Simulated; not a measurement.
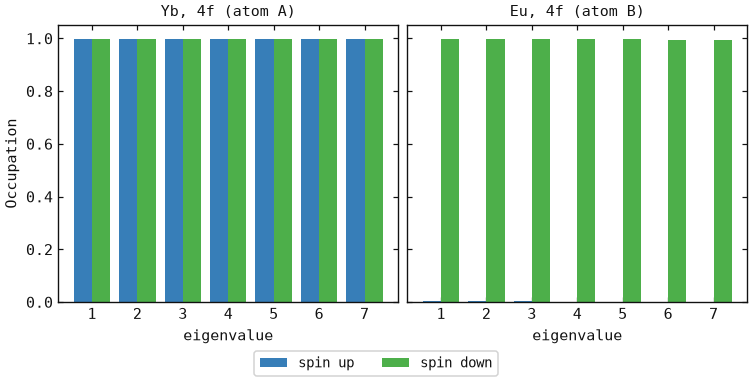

Eigenvalues of the local occupation matrix of the f shell, one panel for each unlike atom (Löwdin-orthogonalised atomic projectors).

System: Sr$_{2}$Ca$_{2}$Yb$_{2}$EuPbSe$_{4}$S$_{4}$ (alloy), 16 atoms in the cell; a = 8.46 Å, b = 8.46 Å, c = 8.47 Å, α = 60.03°, β = 60.03°, γ = 60.00°.

Method: DFT PBE+U, scalar-relativistic, plane waves, PAW, Ueff = 5 eV on Eu f; Ueff = 6 eV on Yb f, spin-polarised, 3×3×4 k mesh, 420 eV cutoff, Gaussian smearing of 0.05 eV.

How many states of the shell are filled, counting eigenvalues over 0.6?

Counting eigenvalues over 0.6 as filled, Yb (atom A) has 14 filled f states (f¹⁴), 7 up and 7 down; the eigenvalues sum to 14.0; Eu (atom B) has 7 filled f states (f⁷), 0 up and 7 down; the eigenvalues sum to 7.0.

The run may have settled in a state above the lowest, so this need not be the ground state. Spin-orbit coupling is left out, which matters for Pb and others. Open shells can settle in several states, and this one need not be the lowest.

The PBE+U cell relaxation behind this (16 atoms in its input) took 1.9 min on 8 threads of AMD EPYC 9R45 (Zen 5), with a peak memory of 4 GiB. Launch command: `dft run input.yaml --threads 8 --pin off --max-ram 14336MiB --backend cpu --events-out ev --progress --plain --runs-dir out`. The host was shared with other jobs. The program was a development build.
